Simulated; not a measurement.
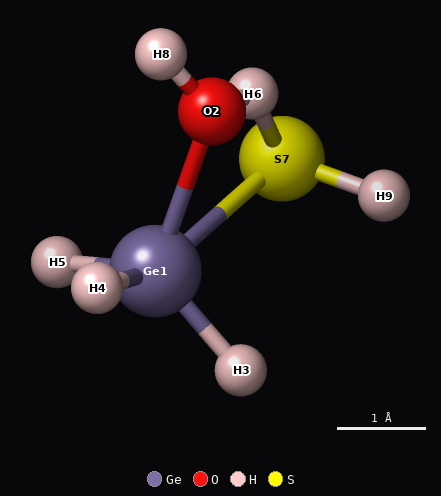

Figure 1. The structure as given in the input (ball-and-stick view, seen at a tilt; atoms are numbered from 1 in the order of the input). Sticks mark near contacts.

**Run report: GeH6SO, geometry relaxation**

- system: GeH6SO
- method: RKS PBE0-D4/def2-SVP

The input holds or restrains some coordinates. Figures and captions count atoms from 1; the log counts them from 0 in places.

## Input
```yaml
crystal:
  periodic: [false, false, false]
  atoms:
    - {symbol: Ge, position_ang: [-0.894600, -0.408700, -0.160500]}
    - {symbol: O, position_ang: [0.479700, 0.335500, 1.220700]}
    - {symbol: H, position_ang: [-0.576000, -1.688100, -0.893100]}
    - {symbol: H, position_ang: [-1.703600, -0.861900, 1.053900]}
    - {symbol: H, position_ang: [-1.733900, 0.646800, -0.825600]}
    - {symbol: H, position_ang: [1.084200, 0.754900, 0.309200]}
    - {symbol: S, position_ang: [1.162300, 0.683600, -1.343100]}
    - {symbol: H, position_ang: [0.245200, 0.929300, 1.939900]}
    - {symbol: H, position_ang: [1.936700, -0.391500, -1.301400]}
basis:
  gaussian: {orbitals: def2-SVP}
hamiltonian: {xc: pbe0, dispersion: d4}
relax: {f_tol: 0.04, max_steps: 150, escape_saddle: false, constraints: [{distance: [0, 6]}, {distance: [1, 5]}, {distance: [0, 1]}, {distance: [5, 6]}]}
```

Machine: 4 threads of Arm Neoverse V1, 23 GiB of memory available, shared host.

Launched with:
```bash
dft run in.yaml --threads 4 --pin off --events-out ev --progress --plain --max-ram 9574MiB
```

## The program's output
```
Functional definition: PBE0
  name "PBE0"
  cite "Adamo & Barone, J. Chem. Phys. 110, 6158 (1999) doi:10.1063/1.478522"
  cite "Perdew, Burke & Ernzerhof, Phys. Rev. Lett. 77, 3865 (1996) doi:10.1103/PhysRevLett.77.3865"
  parent pbe
  parameter a = 0.25
  parameter kappa = 0.804
  parameter beta = 0.06672455060314922
  exchange = (1 - a)*pbe_x(kappa = kappa, mu = beta*pi^2/3) + a*exact_x
  correlation = pbe_c(beta = beta)
984 factors; integrals over basis functions are off by at most 2.6e-4 eV
mean field evaluation 1: about -69468.9859 eV, gradient 4.3e1 eV
mean field evaluation 2: about -69462.7900 eV, gradient 7.2e1 eV
mean field evaluation 4: about -69472.1233 eV, gradient 2.6e0 eV
mean field evaluation 8: about -69472.1481 eV, gradient 1.3e-1 eV
mean field -69472.14817959 eV, -2553.0543556868 hartree, gradient 2.7e-5 eV, S^2 0.000000; 0 other end points of the search recorded, 0 dependent functions left out
the calculation of the forces begins
reference -69472.14820459 eV, -2553.0543566053 hartree; 31, 31 occupied and 63, 63 virtual orbitals, 984 factors
relax step   1: F+E_penalty+E_count = -69472.29086829 eV  Δ(F+E_penalty+E_count) = +0.000e0 eV  max|allowed force component| = 6.039e-1 eV/Å  Δτ_max = 0.0000 Å  (25 SCF iters, accepted)
  distance Ge 0 - S 6 held at 2.611992 Å   reaction = -1.4525e-1 eV/Å
  distance O 1 - H 5 held at 1.171388 Å   reaction = +7.1920e-1 eV/Å
  distance Ge 0 - O 1 held at 2.085725 Å   reaction = +8.9884e-1 eV/Å
  distance H 5 - S 6 held at 1.655681 Å   reaction = -3.6965e-1 eV/Å
these checks for a lower state are left out or cut short: starts, cluster_reference, orbital_swaps, neighbouring_geometries, increment
984 factors; integrals over basis functions are off by at most 2.8e-4 eV
mean field evaluation 16: about -69472.1550 eV, gradient 3.7e0 eV
mean field -69472.19423156 eV, -2553.0560480651 hartree, gradient 8.7e-5 eV, S^2 0.000000; 0 other end points of the search recorded, 0 dependent functions left out
the calculation of the forces begins
reference -69472.19425661 eV, -2553.0560489858 hartree; 31, 31 occupied and 63, 63 virtual orbitals, 984 factors
relax step   2: F+E_penalty+E_count = -69472.33685095 eV  Δ(F+E_penalty+E_count) = -4.598e-2 eV  max|allowed force component| = 2.803e-1 eV/Å  Δτ_max = 0.0442 Å  (27 SCF iters, accepted)
  distance Ge 0 - S 6 held at 2.611992 Å   reaction = -2.2816e-1 eV/Å
  distance O 1 - H 5 held at 1.171388 Å   reaction = +4.9250e-1 eV/Å
  distance Ge 0 - O 1 held at 2.085725 Å   reaction = +6.7987e-1 eV/Å
  distance H 5 - S 6 held at 1.655681 Å   reaction = -4.4090e-1 eV/Å
these checks for a lower state are left out or cut short: starts, cluster_reference, orbital_swaps, neighbouring_geometries, increment
984 factors; integrals over basis functions are off by at most 2.8e-4 eV
mean field -69472.19887360 eV, -2553.0562186572 hartree, gradient 9.1e-6 eV, S^2 0.000000; 0 other end points of the search recorded, 0 dependent functions left out
the calculation of the forces begins
reference -69472.19889876 eV, -2553.0562195817 hartree; 31, 31 occupied and 63, 63 virtual orbitals, 984 factors
relax step   3: F+E_penalty+E_count = -69472.34113359 eV  Δ(F+E_penalty+E_count) = -4.283e-3 eV  max|allowed force component| = 1.381e-1 eV/Å  Δτ_max = 0.0962 Å  (28 SCF iters, accepted)
  distance Ge 0 - S 6 held at 2.611992 Å   reaction = -3.3401e-1 eV/Å
  distance O 1 - H 5 held at 1.171388 Å   reaction = +4.1061e-1 eV/Å
  distance Ge 0 - O 1 held at 2.085725 Å   reaction = +6.5819e-1 eV/Å
  distance H 5 - S 6 held at 1.655681 Å   reaction = -4.2939e-1 eV/Å
these checks for a lower state are left out or cut short: starts, cluster_reference, orbital_swaps, neighbouring_geometries, increment
984 factors; integrals over basis functions are off by at most 2.8e-4 eV
mean field evaluation 32: about -69472.2026 eV, gradient 9.8e-5 eV
mean field -69472.20264013 eV, -2553.0563570746 hartree, gradient 7.6e-6 eV, S^2 0.000000; 0 other end points of the search recorded, 0 dependent functions left out
the calculation of the forces begins
reference -69472.20266518 eV, -2553.0563579950 hartree; 31, 31 occupied and 63, 63 virtual orbitals, 984 factors
relax step   4: F+E_penalty+E_count = -69472.34510959 eV  Δ(F+E_penalty+E_count) = -3.976e-3 eV  max|allowed force component| = 1.206e-1 eV/Å  Δτ_max = 0.0450 Å  (28 SCF iters, accepted)
  distance Ge 0 - S 6 held at 2.611992 Å   reaction = -2.9097e-1 eV/Å
  distance O 1 - H 5 held at 1.171388 Å   reaction = +4.2972e-1 eV/Å
  distance Ge 0 - O 1 held at 2.085725 Å   reaction = +6.5939e-1 eV/Å
  distance H 5 - S 6 held at 1.655681 Å   reaction = -4.3325e-1 eV/Å
these checks for a lower state are left out or cut short: starts, cluster_reference, orbital_swaps, neighbouring_geometries, increment
984 factors; integrals over basis functions are off by at most 2.8e-4 eV
mean field -69472.20368218 eV, -2553.0563953691 hartree, gradient 1.9e-5 eV, S^2 0.000000; 0 other end points of the search recorded, 0 dependent functions left out
the calculation of the forces begins
reference -69472.20370723 eV, -2553.0563962899 hartree; 31, 31 occupied and 63, 63 virtual orbitals, 984 factors
relax step   5: F+E_penalty+E_count = -69472.34617476 eV  Δ(F+E_penalty+E_count) = -1.065e-3 eV  max|allowed force component| = 3.576e-2 eV/Å  Δτ_max = 0.0082 Å  (23 SCF iters, accepted)
```

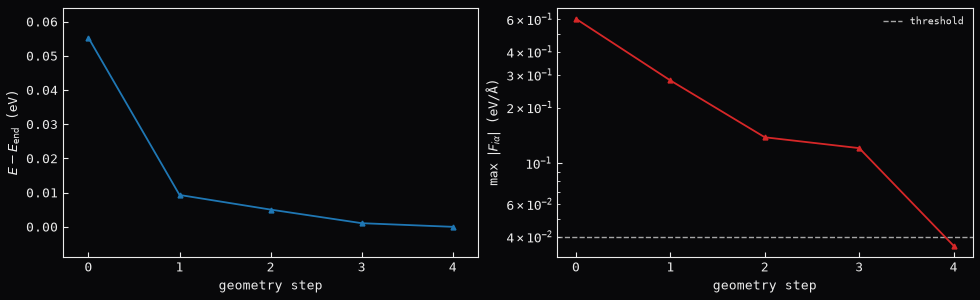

Figure 2. Progress of the restrained relaxation, step by step (the first geometry is step 0 here and step 1 in the log).

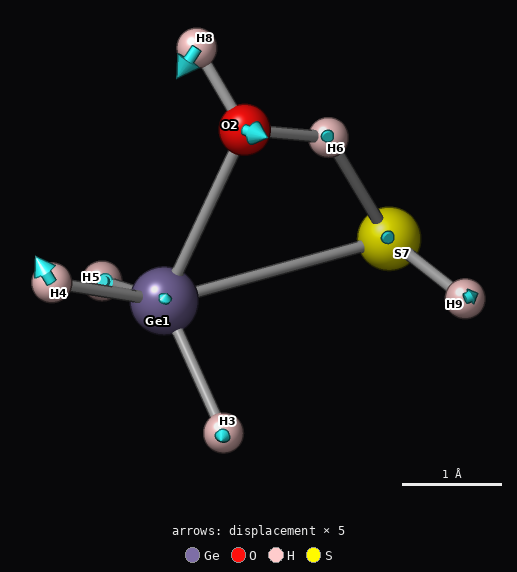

Figure 3. The starting structure with the displacements as teal arrows, magnified 5 times (ball-and-stick view, seen at a tilt). The two geometries are laid on each other by the best rigid fit. The largest move after the best rigid fit is that of H8, 0.077 Å. Largest moves by element: H 0.077 Å, O 0.064 Å, S 0.022 Å, Ge 0.021 Å. Among the contacts that change: Ge1–H4 1.528 → 1.562 Å, Ge1–H5 1.504 → 1.537 Å, Ge1–H3 1.508 → 1.536 Å, S7–H9 1.326 → 1.352 Å. Among the angles that change: Ge1–O2–H8 123.7° → 115.5°, O2–Ge1–H5 114.2° → 116.3°. The energy falls by 0.055 eV in 4 geometry steps. Largest force component left free by the constraints: 0.6 eV/Å at the start, 0.036 eV/Å at the end. (Atoms are counted from 1 in the order of the input.)

```
  distance Ge 0 - S 6 held at 2.611992 Å   reaction = -2.9050e-1 eV/Å
  distance O 1 - H 5 held at 1.171388 Å   reaction = +4.4454e-1 eV/Å
  distance Ge 0 - O 1 held at 2.085725 Å   reaction = +6.8419e-1 eV/Å
  distance H 5 - S 6 held at 1.655681 Å   reaction = -4.3037e-1 eV/Å
984 factors; integrals over basis functions are off by at most 2.8e-4 eV
mean field -69472.20368218 eV, -2553.0563953691 hartree, gradient 1.9e-5 eV, S^2 0.000000; 1 other end points of the search recorded, 0 dependent functions left out
the calculation of the forces begins
reference -69472.20370723 eV, -2553.0563962899 hartree; 31, 31 occupied and 63, 63 virtual orbitals, 984 factors
Total energy: -69472.34619981 eV, -2553.0616327955 hartree
Atom 0 at    -0.882556    -0.404944    -0.143085 Å, force     0.227916     0.119185     0.579619 eV/Å
Atom 1 at     0.529462     0.296133     1.222544 Å, force    -0.246519    -0.084653    -0.792415 eV/Å
Atom 2 at    -0.580258    -1.714495    -0.886296 Å, force     0.008080     0.008987     0.011976 eV/Å
Atom 3 at    -1.719530    -0.825656     1.107093 Å, force     0.000898     0.005351    -0.002395 eV/Å
Atom 4 at    -1.728959     0.662333    -0.855149 Å, force    -0.001380    -0.009697     0.000533 eV/Å
Atom 5 at     1.077716     0.773289     0.303910 Å, force    -0.239983    -0.164032     0.787706 eV/Å
Atom 6 at     1.152591     0.702962    -1.348581 Å, force     0.260613     0.088830    -0.552200 eV/Å
Atom 7 at     0.188046     0.888535     1.909051 Å, force     0.006879     0.010990    -0.032788 eV/Å
Atom 8 at     1.963487    -0.378257    -1.309486 Å, force    -0.016504     0.025038    -0.000036 eV/Å
Dipole moment:    -0.140954     0.001059     0.384339 e Å
```

## Trajectory as extended XYZ (Å, eV, eV/Å), 5 frames, from step=1 to step=5
```
9
Properties=species:S:1:pos:R:3:forces:R:3 step=1 energy=-69472.29087
Ge   -0.8946   -0.4087   -0.1605    0.6078   0.3482   0.7954
O     0.4797    0.3355    1.2207    0.2192  -0.3482  -1.1282
H    -0.5760   -1.6881   -0.8931    0.1214  -0.4112  -0.2953
H    -1.7036   -0.8619    1.0539   -0.2989  -0.1496   0.4658
H    -1.7339    0.6468   -0.8256   -0.3020   0.3916  -0.3422
H     1.0842    0.7549    0.3092   -0.3852  -0.0831   0.8695
S     1.1623    0.6836   -1.3431   -0.1420   0.6487  -0.5261
H     0.2452    0.9293    1.9399   -0.2370   0.1887   0.1743
H     1.9367   -0.3915   -1.3014    0.4168  -0.5850  -0.0133
9
Properties=species:S:1:pos:R:3:forces:R:3 step=2 energy=-69472.33685
Ge   -0.8868   -0.4053   -0.1443    0.3454   0.1840   0.5786
O     0.5089    0.3206    1.2251   -0.1457  -0.0318  -0.7869
H    -0.5557   -1.6941   -0.9032   -0.0165  -0.0813  -0.0038
H    -1.7127   -0.8524    1.0961   -0.0566  -0.0056   0.0506
H    -1.7205    0.6602   -0.8600   -0.0941   0.0430  -0.0172
H     1.0714    0.7907    0.3115   -0.2221  -0.2630   0.7949
S     1.1615    0.6904   -1.3387    0.0946   0.3493  -0.6030
H     0.2101    0.9036    1.9392   -0.0681  -0.0216  -0.0608
H     1.9238   -0.4138   -1.3257    0.1630  -0.1730   0.0476
9
Properties=species:S:1:pos:R:3:forces:R:3 step=3 energy=-69472.34113
Ge   -0.8941   -0.4000   -0.1402    0.2581  -0.0079   0.5633
O     0.5219    0.3015    1.2211   -0.2841  -0.0463  -0.7161
H    -0.5861   -1.7071   -0.8919   -0.0359   0.0369   0.0482
H    -1.7279   -0.8350    1.1101    0.0225   0.0405  -0.0275
H    -1.7511    0.6639   -0.8504    0.0694  -0.0132   0.0147
H     1.0817    0.7627    0.3013   -0.2683  -0.1245   0.7759
S     1.1509    0.6837   -1.3510    0.3425   0.1043  -0.5520
H     0.1975    0.8973    1.9157    0.0339  -0.0497  -0.1167
H     2.0072   -0.3671   -1.3146   -0.1381   0.0599   0.0103
9
Properties=species:S:1:pos:R:3:forces:R:3 step=4 energy=-69472.34511
Ge   -0.8811   -0.4072   -0.1436    0.1878   0.1468   0.5691
O     0.5290    0.2994    1.2211   -0.2527  -0.0765  -0.7495
H    -0.5862   -1.7199   -0.8881    0.0192   0.0378   0.0218
H    -1.7205   -0.8280    1.1069    0.0194   0.0124  -0.0178
H    -1.7263    0.6637   -0.8559    0.0080  -0.0390   0.0185
H     1.0798    0.7748    0.3031   -0.2602  -0.1468   0.7888
S     1.1509    0.7057   -1.3497    0.3212  -0.0147  -0.5369
H     0.1901    0.8893    1.9125    0.0230  -0.0218  -0.0801
H     1.9644   -0.3779   -1.3064   -0.0657   0.1019  -0.0138
9
Properties=species:S:1:pos:R:3:forces:R:3 step=5 energy=-69472.34617
Ge   -0.8826   -0.4049   -0.1431    0.2279   0.1192   0.5796
O     0.5295    0.2961    1.2225   -0.2465  -0.0847  -0.7924
H    -0.5803   -1.7145   -0.8863    0.0081   0.0090   0.0120
H    -1.7195   -0.8257    1.1071    0.0009   0.0054  -0.0024
H    -1.7290    0.6623   -0.8551   -0.0014  -0.0097   0.0005
H     1.0777    0.7733    0.3039   -0.2400  -0.1640   0.7877
S     1.1526    0.7030   -1.3486    0.2606   0.0888  -0.5522
H     0.1880    0.8885    1.9091    0.0069   0.0110  -0.0328
H     1.9635   -0.3783   -1.3095   -0.0165   0.0250   0.0000
```

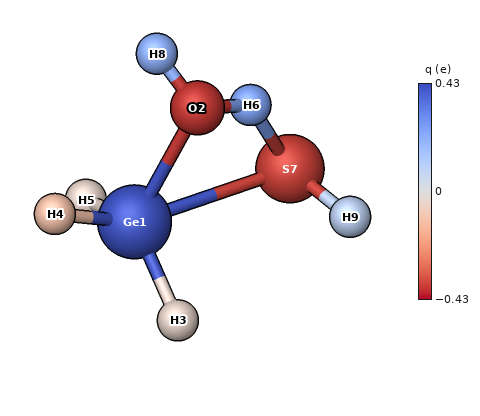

Figure 4. Mulliken charges, as the colour of each atom (ball-and-stick view, seen at a tilt; atoms are numbered from 1 in the order of the input). By element: Ge +0.41, O −0.38, H −0.11 to +0.23 and S −0.37 e.

## Summary

| quantity | value |
| --- | --- |
| outcome | converged under the restraints of the input |
| total energy | −69472.3462 eV |
| mean-field energy | −69472.2037 eV |
| dispersion energy | −0.1425 eV |
| SCF solution under orbital rotations | stable |
| largest force (length of the vector) at the end, held atoms and coordinates included | 0.840 eV/Å |
| dipole moment | 1.97 D |
| wall time | 8.5 s (CPU time 28 s) |
| peak memory | 0.2 GiB |
